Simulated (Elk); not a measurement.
Consider Zn.

```
CELL_PARAMETERS angstrom
3.92955 0.00000 0.00000
0.00000 3.92955 0.00000
0.00000 0.00000 3.92955
ATOMIC_POSITIONS crystal
Zn 0.00000 0.00000 0.00000
Zn 0.50000 0.50000 0.00000
Zn 0.50000 0.00000 0.50000
Zn 0.00000 0.50000 0.50000
```

Space group Fm-3m; a structure from a database of computed crystals, not necessarily the ambient phase.

The calculation used Kohn-Sham DFT of a periodic cell, PBEsol, APW+lo converged (Elk 11.2.3 (patched build)).

> Predict the electron density and electron localisation function between the atoms.

Zn–Zn (2.78 Å): ρ is about 0.2 e/Å³ halfway; the ELF is about 0.30 at the midpoint: no shared electron pair shows on this line.

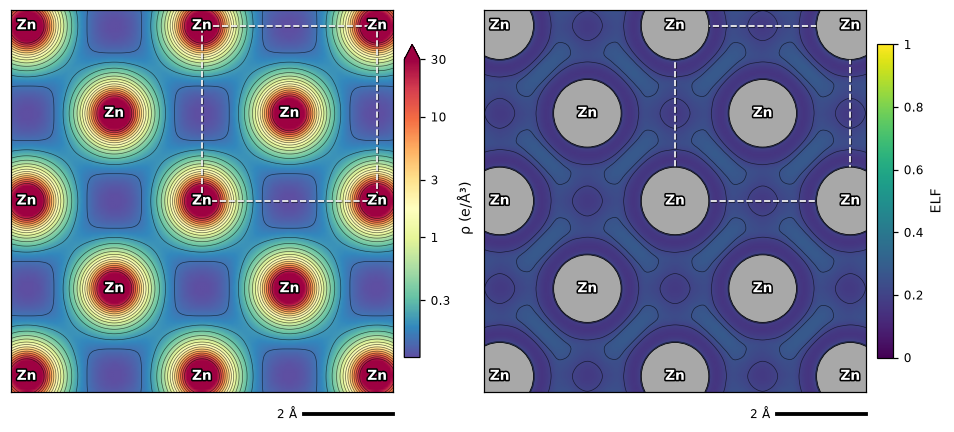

Computed electron density and electron localisation function on the (001) plane of the conventional cell, in this order. Grey discs cover the atomic cores in the ELF map. 

The calculation treats all electrons.

Time and hardware: the PBEsol single point behind this needed 21 s on 2 threads of Arm Neoverse V1. Launch command: `OMP_NUM_THREADS=2 elk`. The host was shared with other jobs, which can slow a run.
